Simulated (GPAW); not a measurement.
# Bands by layer and vacuum level of bilayer GeS2, part 2 of 4

How far below the vacuum do the levels of bilayer GeS2 lie, and where along the normal do they sit?

GPAW 26.7.0; DFT, PBEsol, PAW datasets of GPAW, plane waves, scalar-relativistic.

So far, gap on the k-mesh (eV): step 2 (the crystal that the slab is cut from) 1.04.

## 3. Relaxing the atoms

System of this step: GeS2. The cell holds 6 atoms: 4 S and 2 Ge. Its edges and angles: a = 3.487 Å, b = 3.487 Å, c = 23.500 Å, α = 90.0°, β = 90.0°, γ = 90.0°. It derives from GeS2. How the cell was made: sheets cut from a layered crystal; 2 sheets. Regions: L1, 1 atom (1 S); L2, 1 atom (1 Ge); L3, 1 atom (1 S); rest, 3 atoms (2 S and 1 Ge). Vacuum lies along c.

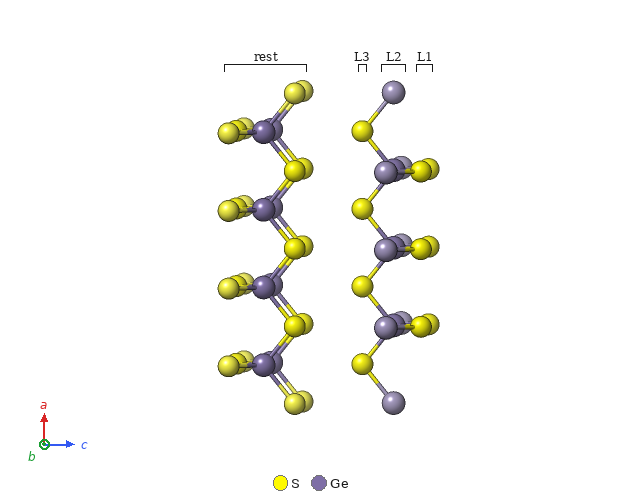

The cell of this step (sulfur yellow, germanium purple). 3×1×1 cells are drawn. Some periodic images of atoms are drawn too.

Levels and vacuum steps follow bond lengths, so the atoms are relaxed first.

Input file run.py:

```python
import json
import numpy as np
from ase import Atoms
from ase.parallel import paropen
from gpaw import GPAW, PW, FermiDirac, Mixer, MixerDif, setup_paths
from ase.constraints import FixAtoms
from ase.optimize import BFGS

setup_paths.insert(0, '.')
atoms = Atoms(['S', 'Ge', 'S', 'S', 'Ge', 'S'],
              cell=[[3.48735, 0.0, 0.0], [0.0, 3.48735, 0.0], [0.0, 0.0, 23.500185]],
              scaled_positions=[[0.5, 0.0, 0.680854], [0.5, 0.5, 0.621067], [0.0, 0.5, 0.561281], [0.5, 0.0, 0.438719], [0.0, 0.0, 0.378933], [0.0, 0.5, 0.319146]],
              pbc=(True, True, True))
params = dict(mode=PW(420),
              xc='PBEsol',
              kpts={'size': (6, 6, 1), 'gamma': True},
              occupations=FermiDirac(0.02),
              nbands=-8,
              maxiter=200,
              txt='gs.txt',
              mixer=Mixer(0.05, 8, 80))
atoms.calc = calc = GPAW(**params)
opt = BFGS(atoms, trajectory='relax.traj', logfile='relax.log')
done = opt.run(fmax=0.03, steps=45)
atoms.get_potential_energy()
ef = calc.get_fermi_level()
nk, ns = len(calc.get_ibz_k_points()), calc.get_number_of_spins()
out = dict(free=atoms.get_potential_energy(force_consistent=True), ef=ef, nel=calc.get_number_of_electrons(), cell=atoms.cell[:], frac=atoms.get_scaled_positions(wrap=False),
           eig=[[calc.get_eigenvalues(k, s) for k in range(nk)] for s in range(ns)], forces=atoms.get_forces(apply_constraint=False), done=bool(done))
out['v'] = calc.get_electrostatic_potential().mean(axis=(0, 1))
with paropen('out.json', 'w') as f:
    json.dump(out, f, default=lambda a: a.tolist())
```

Started as:

```console
> gpaw-setup -f PBEsol S > setup.log
> gpaw-setup -f PBEsol Ge > setup.log
> OMP_NUM_THREADS=1 mpirun -n 4 gpaw python run.py > run.log
```

Numbers of over 12 decimals in the logs are rounded to 6 here.

What it wrote:

```text
__  _  _
 | _ |_)|_||  |
 |__||  | ||/\| - 26.7.0

units:  Angstrom and eV
cores:  4
OpenMP: True

Versions:

Paths:

Git-hashes:

OMP_NUM_THREADS: 1

Environment variables:
  GPAW_CPUPY:          False
  GPAW_DEBUG:          False
  GPAW_MPI_BACKEND:    cgpaw
  GPAW_MPI_OPTIONS:    None
  GPAW_NO_C_EXTENSION: False
  GPAW_NO_GPU_MPI:     False
  GPAW_TRACE:          False
  GPAW_USE_GPUS:       False

Input parameters:
  mode=PW(ecut=420.0),
  kpts=MonkhorstPack(size=(6, 6, 1), gamma=True),
  maxiter=200,
  mixer=Pulay(name='pulay', nmaxold=8, beta=0.05, weight=80, sigma=0.015, g_ss=None),
  nbands=-8,
  occupations=Occupations(name='fermi-dirac', width=0.02, fixmagmom=False),
  xc=XC(name='PBEsol')

Diagonalizing LCAO Hamiltonian
Converting LCAO to pw mode
   .--------.
  /|        |
 * |        |
 | |        |
 | |        |
 | |        |
 | |        |
 | |        |
 | |        |
 | |        |
 | |        |
 | |  S     |
 | |   Ge   |
 | |        |
 |S|        |
 | |        |
 | |        |
 | |        |
 | |  S     |
 | |        |
 Ge|        |
 |S|        |
 | |        |
 | |        |
 | |        |
[...]
| .--------.
 |/        /
 *--------*

Atoms  # Å, Bohr magnetons
|   | symbol |        x |        y |         z |    initial magnetic moments |
|---|--------|----------|----------|-----------|-----------------------------|
| 0 |      S | 1.743675 | 0.000000 | 16.000195 | ( 0.0000,  0.0000,  0.0000) |
| 1 |     Ge | 1.743675 | 1.743675 | 14.595189 | ( 0.0000,  0.0000,  0.0000) |
| 2 |      S | 0.000000 | 1.743675 | 13.190207 | ( 0.0000,  0.0000,  0.0000) |
| 3 |      S | 1.743675 | 0.000000 | 10.309978 | ( 0.0000,  0.0000,  0.0000) |
| 4 |     Ge | 0.000000 | 0.000000 |  8.904996 | ( 0.0000,  0.0000,  0.0000) |
| 5 |      S | 0.000000 | 1.743675 |  7.499990 | ( 0.0000,  0.0000,  0.0000) |

Unit cell  # Å
| periodic |        x |        y |         z |   lengths |    angles |
|----------|----------|----------|-----------|-----------|-----------|
|      yes | 3.487350 | 0.000000 |  0.000000 |  3.487350 | 90.000000 |
|      yes | 0.000000 | 3.487350 |  0.000000 |  3.487350 | 90.000000 |
|      yes | 0.000000 | 0.000000 | 23.500185 | 23.500185 | 90.000000 |

Number of symmetries: 4
Symmetry operations  # r_c * U_cc + t_c -> r_c
|   | kind |            matrix            |
|---|------|------------------------------|
| 0 |  E   |  1, 0, 0,  0, 1, 0,  0, 0, 1 |
| 1 |  σ   |  1, 0, 0,  0,-1, 0,  0, 0, 1 |
| 2 |  σ   | -1, 0, 0,  0, 1, 0,  0, 0, 1 |
| 3 |  C2  | -1, 0, 0,  0,-1, 0,  0, 0, 1 |

BZ-sampling:
  Number of BZ points: 36
  Number of IBZ points: 16

  Monkhorst-Pack size: [6, 6, 1]
  Monkhorst-Pack shift: [0.083333, 0.083333, 0.0]

K-points  # in reciprocal-cell coordinates
|     |                                coordinates |     weight |
|-----|--------------------------------------------|------------|
|   0 | (  0.00000000,   0.00000000,   0.00000000) | 0.02777778 |
|   1 | (  0.00000000,   0.16666667,   0.00000000) | 0.05555556 |
|   2 | (  0.00000000,   0.33333333,   0.00000000) | 0.05555556 |
|   3 | (  0.00000000,   0.50000000,   0.00000000) | 0.02777778 |
|   4 | (  0.16666667,   0.00000000,   0.00000000) | 0.05555556 |
|   5 | (  0.16666667,   0.16666667,   0.00000000) | 0.11111111 |
|   6 | (  0.16666667,   0.33333333,   0.00000000) | 0.11111111 |
|   7 | (  0.16666667,   0.50000000,   0.00000000) | 0.05555556 |
|   8 | (  0.33333333,   0.00000000,   0.00000000) | 0.05555556 |
|   9 | (  0.33333333,   0.16666667,   0.00000000) | 0.11111111 |
| ... |                                            |            |
|  15 | (  0.50000000,   0.50000000,   0.00000000) | 0.02777778 |

Plane wave coefficients: 5656
Cutoff: 420.0 eV

Spin-components: 1 (collinear spins)
Bands:           24
Projectors:      30
Spin-degeneracy: 2
Datatype:        complex128

  Storage: CPU
  Wave functions: 34_031_616 bytes (8_507_904 per core)
  Projectors: 35_449_600 bytes (8_862_400 per core)

Parallelization:
  kpt:    4
  domain: 1
  band:   1

Density:
  Valence electrons: 32.0
  Components: 1
  Grid points: [ 18  18 112]
  Charge: 0.0  # |e|

Potential:
  Grid points: [ 18  18 112]

species:
  S:
    name:    Sulfur
    Z:       16.0
    valence: 6
    core:    10
    charge:  0.0  # [|e|]
    compensation charges:
      type: gauss
      rc: 0.24  # [Å]
      lmax: 2
    cutoffs:
      filter: 1.77  # [Å]
      core: 1.66  # [Å]
    projectors
    | kind |    occ | energy [eV] | rcut [Å] |
    |------|--------|-------------|----------|
    |   3s |  2.000 |     -17.192 |    0.974 |
    |   3p |  4.000 |      -6.978 |    0.979 |
    |    s |        |      10.020 |    0.974 |
    |    p |        |      20.234 |    0.979 |
    |    d |        |       0.000 |    0.900 |

    Using partial waves for S as LCAO basis

  Ge:
    name:    Germanium
    Z:       32.0
    valence: 4
    core:    28
    charge:  0.0  # [|e|]
    compensation charges:
      type: gauss
      rc: 0.32  # [Å]
      lmax: 2
    cutoffs:
      filter: 1.77  # [Å]
      core: 3.42  # [Å]
    projectors
    | kind |    occ | energy [eV] | rcut [Å] |
    |------|--------|-------------|----------|
    |   4s |  2.000 |     -11.738 |    1.005 |
    |   4p |  2.000 |      -3.898 |    1.005 |
    |    s |        |      15.473 |    1.005 |
    |    p |        |      23.314 |    1.005 |
    |    d |        |       0.000 |    1.005 |

    Using partial waves for Ge as LCAO basis

Reference energy: -157472.317195  # eV

eigensolver:
  PPCG
  Converge bands: occupied
  niter=2

density mixing:
  Pulay-Mixer
  Linear mixing parameters: 0.05
  Old densities: 8
  Fourier metric: weight=80, sigma=0.015

occupation numbers:
  Fermi-Dirac:
    width: 0.0200  # eV

poisson solver:
  ecut: 3360.0  # eV

xc functional:
  name: PBEsol with 2 nearest neighbor stencil

Initialization done in: 2.975 s

convergence criteria:
- Maximum [total energy] change in last 3 cyles: 0.0005 eV / valence electron
- Maximum integral of absolute [dens]ity change: 0.0001 electrons / valence electron
- Maximum integral of absolute [eigenst]ate change: 4e-08 eV^2 / valence electron
maximum number of iterations: 200

SCF iterations
|iter     |     time |      energy | eigst |  dens |
|---------|----------|-------------|-------|-------|
|iter:   1|       0s |  -29.826706 | -0.09 |       |
|iter:   2|       2s |  -29.691338 | -1.66 | -0.94 |
|iter:   3|       3s |  -29.053408 | -1.81 | -0.97 |
|iter:   4|       4s |  -29.012474 | -2.63 | -1.26 |
|iter:   5|       5s |  -28.975094 | -2.28 | -1.40 |
[...]
Force computation time: 0.337  # s
   .--------.
  /|        |
 * |        |
[...]
| |  S     |
 | |   Ge   |
[...]
|S|        |
[...]
| |  S     |
[...]
Ge|        |
 |S|        |
[...]
| .--------.
 |/        /
 *--------*

Atoms  # Å, Bohr magnetons
|   | symbol |         x |         y |         z |    initial magnetic moments |
|---|--------|-----------|-----------|-----------|-----------------------------|
| 0 |      S |  1.743675 |  0.000000 | 16.020298 | ( 0.0000,  0.0000,  0.0000) |
| 1 |     Ge |  1.743675 |  1.743675 | 14.595686 | ( 0.0000,  0.0000,  0.0000) |
| 2 |      S |  0.000000 |  1.743675 | 13.168386 | ( 0.0000,  0.0000,  0.0000) |
| 3 |      S |  1.743675 |  0.000000 | 10.331799 | ( 0.0000,  0.0000,  0.0000) |
| 4 |     Ge |  0.000000 | -0.000000 |  8.904499 | ( 0.0000,  0.0000,  0.0000) |
| 5 |      S | -0.000000 |  1.743675 |  7.479887 | ( 0.0000,  0.0000,  0.0000) |

Unit cell  # Å
| periodic |        x |        y |         z |   lengths |    angles |
|----------|----------|----------|-----------|-----------|-----------|
|      yes | 3.487350 | 0.000000 |  0.000000 |  3.487350 | 90.000000 |
|      yes | 0.000000 | 3.487350 |  0.000000 |  3.487350 | 90.000000 |
|      yes | 0.000000 | 0.000000 | 23.500185 | 23.500185 | 90.000000 |

Initialization done in: 0.580 s

convergence criteria:
- Maximum [total energy] change in last 3 cyles: 0.0005 eV / valence electron
- Maximum integral of absolute [dens]ity change: 0.0001 electrons / valence electron
- Maximum integral of absolute [eigenst]ate change: 4e-08 eV^2 / valence electron
maximum number of iterations: 200

SCF iterations
|iter     |     time |      energy | eigst |  dens |
|---------|----------|-------------|-------|-------|
|iter:   1|      29s |  -29.078429 | -2.39 |       |
|iter:   2|      31s |  -29.031488 | -3.72 | -1.80 |
|iter:   3|      32s |  -28.990234 | -3.20 | -1.97 |
|iter:   4|      33s |  -28.975429 | -3.41 | -2.25 |
|iter:   5|      35s |  -28.972443 | -4.08 | -2.69 |
|iter:   6|      36s |  -28.969303c| -4.15 | -2.58 |
|iter:   7|      38s |  -28.969231c| -5.19 | -2.81 |
|iter:   8|      40s |  -28.969011c| -4.79 | -2.90 |
|iter:   9|      42s |  -28.969007c| -6.35 | -3.41 |
|iter:  10|      43s |  -28.968996c| -6.24 | -3.48 |
|iter:  11|      45s |  -28.968996c| -7.83c| -4.14c|

Converged in 11 steps
SCF loop duration: 17.177 s (1.562 s/step)
Energy contributions relative to reference atoms: (reference = -157472.317195)

Energy contributions:
  Kinetic:          39.573919
  Coulomb:         -38.098340
  Zero:              0.178156
  External:          0.000000
  Xc:              -30.622731
  Entropy:          -0.000000
  Spinorbit:         0.000000
  ----------------------------
  Free energy:     -28.968996
  Extrapolated:    -28.968996

dipole moment: (-33.723556, -33.723556, 0.002070)  # |e|*Ang

Fermi level: -0.573
Eigenvalues  # (at kpt = [0.000, 0.000, 0.000])
| band index |      eig [eV] | occ [0-2] |
|------------|---------------|-----------|
[...]
|        ... |               |           |
[...]
Gap: 1.174 eV
Transition (v -> c):
  (s=0, k=3, n=15, [0.00, 0.50, 0.00]) -> (s=0, k=0, n=16, [0.00, 0.00, 0.00])
Direct/indirect transitions are different
Direct gap: 1.479 eV
Transition at: (s=0, k=0, n=15, [0.00, 0.00, 0.00])

Forces  # eV/Ang
|       x |       y |        z |
|---------|---------|----------|
| 0.00000 | 0.00000 | -0.08976 |  # S    0
| 0.00000 | 0.00000 | -0.01748 |  # Ge   1
| 0.00000 | 0.00000 |  0.07894 |  # S    2
| 0.00000 | 0.00000 | -0.07894 |  # S    3
| 0.00000 | 0.00000 |  0.01748 |  # Ge   4
| 0.00000 | 0.00000 |  0.08976 |  # S    5

Force computation time: 0.364  # s
   .--------.
  /|        |
 * |        |
[...]
| |  S     |
 | |   Ge   |
[...]
|S|        |
[...]
| |  S     |
 | |        |
 Ge|        |
 |S|        |
 | |        |
 | |        |
 | |        |
 | |        |
 | |        |
 | |        |
 | |        |
 | .--------.
 |/        /
 *--------*

Atoms  # Å, Bohr magnetons
|   | symbol |         x |        y |         z |    initial magnetic moments |
|---|--------|-----------|----------|-----------|-----------------------------|
| 0 |      S |  1.743675 | 0.000000 | 16.014500 | ( 0.0000,  0.0000,  0.0000) |
| 1 |     Ge |  1.743675 | 1.743675 | 14.595433 | ( 0.0000,  0.0000,  0.0000) |
| 2 |      S |  0.000000 | 1.743675 | 13.174420 | ( 0.0000,  0.0000,  0.0000) |
| 3 |      S |  1.743675 | 0.000000 | 10.325765 | ( 0.0000,  0.0000,  0.0000) |
| 4 |     Ge |  0.000000 | 0.000000 |  8.904752 | ( 0.0000,  0.0000,  0.0000) |
| 5 |      S | -0.000000 | 1.743675 |  7.485685 | ( 0.0000,  0.0000,  0.0000) |

Unit cell  # Å
| periodic |        x |        y |         z |   lengths |    angles |
|----------|----------|----------|-----------|-----------|-----------|
|      yes | 3.487350 | 0.000000 |  0.000000 |  3.487350 | 90.000000 |
|      yes | 0.000000 | 3.487350 |  0.000000 |  3.487350 | 90.000000 |
|      yes | 0.000000 | 0.000000 | 23.500185 | 23.500185 | 90.000000 |

Initialization done in: 0.583 s

convergence criteria:
- Maximum [total energy] change in last 3 cyles: 0.0005 eV / valence electron
- Maximum integral of absolute [dens]ity change: 0.0001 electrons / valence electron
- Maximum integral of absolute [eigenst]ate change: 4e-08 eV^2 / valence electron
maximum number of iterations: 200

SCF iterations
|iter     |     time |      energy | eigst |  dens |
|---------|----------|-------------|-------|-------|
|iter:   1|      47s |  -28.981847c| -3.35 |       |
|iter:   2|      49s |  -28.976959c| -4.66 | -2.30 |
|iter:   3|      51s |  -28.972491c| -4.14 | -2.46 |
|iter:   4|      53s |  -28.971062c| -4.49 | -2.74 |
|iter:   5|      55s |  -28.970598c| -4.72 | -3.18 |
|iter:   6|      57s |  -28.970296c| -4.95 | -3.01 |
|iter:   7|      59s |  -28.970285c| -6.49 | -3.26 |
|iter:   8|      61s |  -28.970265c| -6.12 | -3.36 |
|iter:   9|      63s |  -28.970265c| -7.65c| -3.83 |
|iter:  10|      65s |  -28.970264c| -7.56c| -3.84 |
|iter:  11|      67s |  -28.970263c| -7.09 | -3.99 |
|iter:  12|      68s |  -28.970263c| -7.96c| -4.70c|

Converged in 12 steps
SCF loop duration: 21.878 s (1.823 s/step)
Energy contributions relative to reference atoms: (reference = -157472.317195)

Energy contributions:
  Kinetic:          40.974027
  Coulomb:         -39.262567
  Zero:              0.175585
  External:          0.000000
  Xc:              -30.857307
  Entropy:          -0.000000
  Spinorbit:         0.000000
  ----------------------------
  Free energy:     -28.970263
  Extrapolated:    -28.970263

dipole moment: (-33.722043, -33.722043, 0.001257)  # |e|*Ang

Fermi level: -0.218
Eigenvalues  # (at kpt = [0.000, 0.000, 0.000])
| band index |      eig [eV] | occ [0-2] |
|------------|---------------|-----------|
[...]
|        ... |               |           |
[...]
|         16 |         0.179 |     0.000 |
|         17 |         0.689 |     0.000 |
|         18 |         0.812 |     0.000 |
|         19 |         0.934 |     0.000 |
|         20 |         4.076 |     0.000 |
|         21 |         4.207 |     0.000 |
|         22 |         4.544 |     0.000 |
|         23 |         4.659 |     0.000 |

Gap: 1.188 eV
Transition (v -> c):
  (s=0, k=3, n=15, [0.00, 0.50, 0.00]) -> (s=0, k=0, n=16, [0.00, 0.00, 0.00])
Direct/indirect transitions are different
Direct gap: 1.494 eV
Transition at: (s=0, k=0, n=15, [0.00, 0.00, 0.00])

Forces  # eV/Ang
|       x |       y |        z |
|---------|---------|----------|
| 0.00000 | 0.00000 | -0.02155 |  # S    0
| 0.00000 | 0.00000 | -0.00903 |  # Ge   1
| 0.00000 | 0.00000 |  0.00491 |  # S    2
| 0.00000 | 0.00000 | -0.00491 |  # S    3
| 0.00000 | 0.00000 |  0.00903 |  # Ge   4
| 0.00000 | 0.00000 |  0.02155 |  # S    5

Force computation time: 0.350  # s
```

Wall time 75 s (4 MPI ranks of Intel Xeon Platinum 8259CL at 2.50GHz (Skylake/Cascade Lake), shared host).

Relaxation path:

| step | energy less that of the first step (eV) | largest force (eV/Å) |
| --- | --- | --- |
| 1 | 0.0000 | 0.2185 |
| 2 | -0.0021 | 0.1786 |
| 3 | -0.0045 | 0.0898 |
| 4 | -0.0057 | 0.0216 |

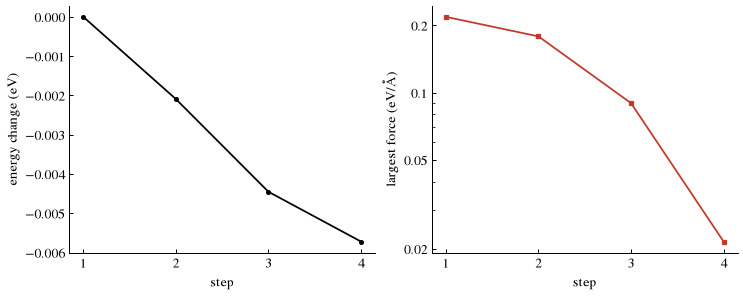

Energy and largest force along the relaxation.

The atoms that moved most (Å):

| atom | dx | dy | dz | length |
| --- | --- | --- | --- | --- |
| S4 | 0.000 | 0.000 | 0.016 | 0.016 |
| S3 | 0.000 | 0.000 | -0.016 | 0.016 |
| S1 | 0.000 | 0.000 | 0.014 | 0.014 |
| S6 | 0.000 | 0.000 | -0.014 | 0.014 |

The relaxed structure:

```xyz
6
Lattice="3.4874 0.0000 0.0000 0.0000 3.4874 0.0000 0.0000 0.0000 23.5002" Properties=species:S:1:pos:R:3
S     1.7437    0.0000   16.0145
Ge    1.7437    1.7437   14.5954
S     0.0000    1.7437   13.1744
S     1.7437    0.0000   10.3258
Ge    0.0000    0.0000    8.9048
S     0.0000    1.7437    7.4857
```

A gap read on the k-mesh alone can miss the band edges.

Numbers from this step:

- free energy: -28.97 eV
- Fermi energy: -0.2182 eV
- gap on the k-mesh: 1.188 eV
- ionisation potential, upper face: 5.645 eV
- upper vacuum level less the lowest empty level (Kohn–Sham affinity): 4.457 eV
- ionisation potential, lower face: 5.645 eV

The relaxation ends 1.0 meV an atom lower, with a reported largest force of 0.022 eV/Å.

(Part 2 of 4 ends here.)

[Logs are printed without paths, hosts, clocks, repeated set-up lines and the standing remarks that a program may print on its own settings, such as how far it seeks lower states.]

[Hosts, paths, dates, database ids (printed as entryN), source tags and the programs' standing remarks are cut or masked in the printed files.]

[Maps of the electrostatic potential energy from the unnamed code leave out the sawtooth potential of an applied field or a dipole correction, so their vacuum need not be flat; work functions include it.]
